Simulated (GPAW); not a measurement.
# Quasiparticle gap of RbCl (Fm-3m) in GPAW, part 2 of 2

Aim: the G0W0 gap of RbCl (Fm-3m) on PBE, step by step.

GPAW 26.7.0; PBE and many-body steps on it, plane waves. Known limits of the many-body steps: not at the basis limit; no spin-orbit coupling.

So far. Step 3 (Bands along the symmetry lines): The gap is 5.005 eV, as in the run before at this level. Step 4 (Empty states on the mesh, 4×4×4 mesh, 306 bands): On this mesh the gap is 5.005 eV.

**5. Screening and self-energy, 4×4×4 mesh, 296 bands, screening to 150 eV**

G0W0 replaces the xc potential by the self-energy, built once from these orbitals. Only a window of levels is corrected, while the sums run over the empty bands that the input names.

This step: G0W0 on PBE, plane waves, PAW.

File run.py:

```python
import json
import numpy as np
from gpaw.mpi import world
from gpaw.response.g0w0 import G0W0

gw = G0W0('full.gpw',
    filename='gw',
    kpts=[0],
    bands=(6, 10),
    ecut=150,
    nbands=296,
    integrate_gamma='WS',
    ppa=True)
gw.calculate()
res = {mode: {k: v for k, v in r.items() if k != 'sigma_eskwn'}
       for mode, r in gw.all_results.items()}

if world.rank == 0:
    with open('result.json', 'w') as f:
        json.dump(res, f, default=lambda x: x.tolist())
```

Started as:

```bash
mpirun -n 4 gpaw python run.py
```

Numbers of over 12 decimals in the logs are rounded to 6 here.

The program printed:

```text
Using integrator: PointIntegrator
FrequencyGridDescriptor(from 0.000+0.000j to 0.000+27.211j eV, 2 points)
Nonperiodic BCs:  [False False False]
Using integrator: PointIntegrator
FrequencyGridDescriptor(from 0.000+0.000j to 0.000+27.211j eV, 2 points)
Nonperiodic BCs:  [False False False]
  ___  _ _ _
 |   || | | |
 | | || | | |
 |__ ||_____|
 |___|

BZ k-points: Symmetries present (total): 48

  [... matrices ...]
64 k-points: 4 x 4 x 4 Monkhorst-Pack grid + [1/8,1/8,1/8]
8 k-points in the irreducible part of the Brillouin zone
       k-points in crystal coordinates                weights
   0:     0.00000000    0.00000000    0.00000000          1/64
   1:     0.25000000    0.25000000    0.00000000          6/64
   2:     0.25000000    0.25000000    0.25000000          8/64
   3:     0.50000000    0.25000000   -0.25000000          6/64
   4:     0.50000000    0.25000000    0.25000000         12/64
   5:     0.50000000    0.50000000    0.00000000          3/64
   6:     0.50000000    0.50000000    0.25000000         24/64
   7:     0.50000000    0.50000000    0.50000000          4/64

Distributing spins, k-points and bands (1 x 1 x 4) over 4 processes
Number of blocks: 1

Quasi particle states:
k-points (IBZ indices): [0]
Band range: (6, 10)
  [... matrices ...]
Computational parameters:
Plane wave cut-off: 150 eV
Number of bands: 296
Coulomb cutoff: None
Broadening: 0.1 eV

fxc modes: GW
Kernel: RPA
Using Godby-Needs plasmon-pole approximation:
  Fitting energy: i*E0, E0 = 1.000 Hartree
Summing all q:

Calculating screened Coulomb potential
No Coulomb truncation
FrequencyGridDescriptor(from 0.000+0.000j to 0.000+27.211j eV, 2 points)
Removing empty qpoint cache files...

Calculating chi0 body with:
    Ground state adapter containing:
    Number of spins: 1
    Number of kpoints: 64
    Number of irreducible kpoints: 8
    Number of completely occupied states: 8
    Number of partially occupied states: 8
    Occupied states memory: 1.6875 M / cpu

    Linear response parametrization:
    q_c: [0.0, 0.0, 0.0]
    Number of frequency points: 2
    Planewave cutoff: 150.0
    Number of bands: 296
    Number of planewaves: 307
    Broadening (eta): 1e-06
    comm.size: 4
    kncomm.size: 4
    blockcomm.size: 1

    Memory estimate of potentially large arrays:
        chi0_wGG: 2.876251 M / cpu
Integrating chi0 body.

Symmetries of q_c:
    Direct symmetries (Uq -> q): 48
    Indirect symmetries (TUq -> q): 0
In total 48 allowed symmetries.

  [... matrices ...]
8 groups of equivalent kpoints. 87.5% reduction.

Integral kind: response function
Integrating chi0 head and wings.

Symmetries of q_c:
    Direct symmetries (Uq -> q): 48
    Indirect symmetries (TUq -> q): 0
In total 48 allowed symmetries.

  [... matrices ...]
8 groups of equivalent kpoints. 87.5% reduction.

Integral kind: response function wings

Calculating chi0 body with:
    Ground state adapter containing:
    Number of spins: 1
    Number of kpoints: 64
    Number of irreducible kpoints: 8
    Number of completely occupied states: 8
    Number of partially occupied states: 8
    Occupied states memory: 1.6875 M / cpu

    Linear response parametrization:
[... the further q-points ...]

Results:
f:      Occupation numbers
eps:     KS-eigenvalues [eV]
vxc:     KS vxc [eV]
exx:     Exact exchange [eV]
sigma:   Self-energies [eV]
dsigma:  Self-energy derivatives
Z:       Renormalization factors
qp:      QP-energies [eV]

k-point 0 (0): (0.000, 0.000, 0.000)                GW
band       f     eps     vxc     exx   sigma  dsigma       Z      qp
                                                                   GW
   6   1.000  -0.219 -16.227 -20.648   1.825  -0.268   0.789  -2.267
   7   1.000  -0.219 -16.227 -20.648   1.825  -0.268   0.789  -2.267
   8   0.000   4.786  -7.697  -4.119  -2.879  -0.135   0.881   5.401
   9   0.000   7.767  -8.240  -3.917  -2.959  -0.133   0.882   8.971
```

The job ended after 78 s (4 MPI ranks of Arm Neoverse V2, shared host; peak memory 1.4 GiB).

Numbers from this step:

- G0W0 gap on the points computed: 7.668 eV
- least direct G0W0 gap on the computed points: 7.668 eV
- Z at the valence top: 0.7887
- Z at the conduction bottom: 0.8811
- starting gap on the mesh: 5.005 eV
- k of the valence top: 0, 0, 0
- k of the conduction bottom: 0, 0, 0

The gap on the mesh goes from 5.01 eV to 7.67 eV, a correction of +2.66 eV.

Limits: finite bands, cutoff and mesh; no spin-orbit coupling. v1 is the top filled band, c1 the lowest empty one. Levels before and after the correction, in eV, zero at the valence-band top of each column:

```tsv
	conduction bottom	valence top
Kohn-Sham	5.01	0.00
G0W0	7.67	0.00
```

```tsv
	level	energy (eV)
Kohn-Sham	Γ v2-v1	0.000
Kohn-Sham	Γ c1	5.005
Kohn-Sham	Γ c2	7.987
G0W0	Γ v2-v1	0.000
G0W0	Γ c1	7.668
G0W0	Γ c2	11.238
```

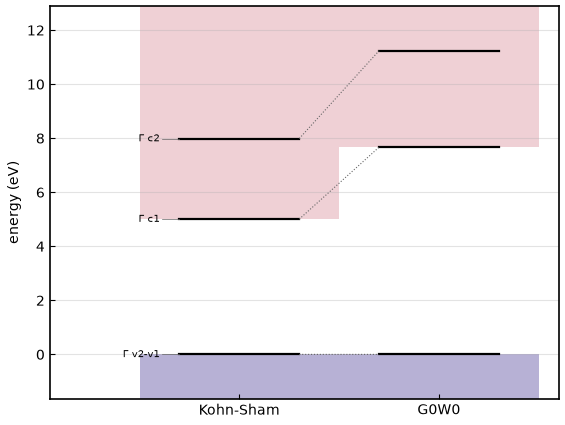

Levels before and after the correction. Shaded: valence and conduction bands.

**6. Where the time went**

Times are wall times on 4 MPI ranks of Arm Neoverse V2, shared host, good to a factor of about two.

```tsv
step	time	share	memory (GiB)
ground state	4.7 s	5 %	0.62
bands along the symmetry lines	7.3 s	7 %	0.67
empty states on the mesh	10 s	10 %	1.4
screening and self-energy	78 s	78 %	1.4
```

**7. What came out**

* PBE gap: 5.01 eV, direct
* G0W0 gap on the mesh: 7.67 eV
* GW settings: 4×4×4 mesh, 296 bands, screening to 150 eV, Godby-Needs plasmon pole
* known limits: not at the basis limit; no spin-orbit coupling

What this shows: G0W0 moves the gap on the mesh from 5.01 eV to 7.67 eV (+2.66 eV), with Z of 0.79 and 0.88 at the edges. Only 1 of the mesh's irreducible points was corrected, so a valley elsewhere could overtake. The dearest step here is «screening and self-energy». Bands and cutoff are finite, so the gap is not at the basis limit. The miss can reach some tenths of an eV and take either sign; the mesh is an error of its own. These stock PAW sets were not made for GW. In the G0W0 run levels were corrected at 1 k point alone, so a gap called «on the mesh» is the least over those, and an edge elsewhere would be missed. The many-body steps are scalar-relativistic: spin-orbit coupling is not in them.

[Paths, hosts, dates, memory and timing lines, banners, echoed tables and standing remarks are left out of the program output.]

[Logs are printed without paths, hosts, clocks, repeated set-up lines and the standing remarks that a program may print on its own settings, such as how far it seeks lower states.]

[Runs of the session that timed out or met a known fault of the program may be left out.]

[Hosts, paths, dates, database ids (printed as entryN), source tags and the programs' standing remarks are cut or masked in the printed files.]
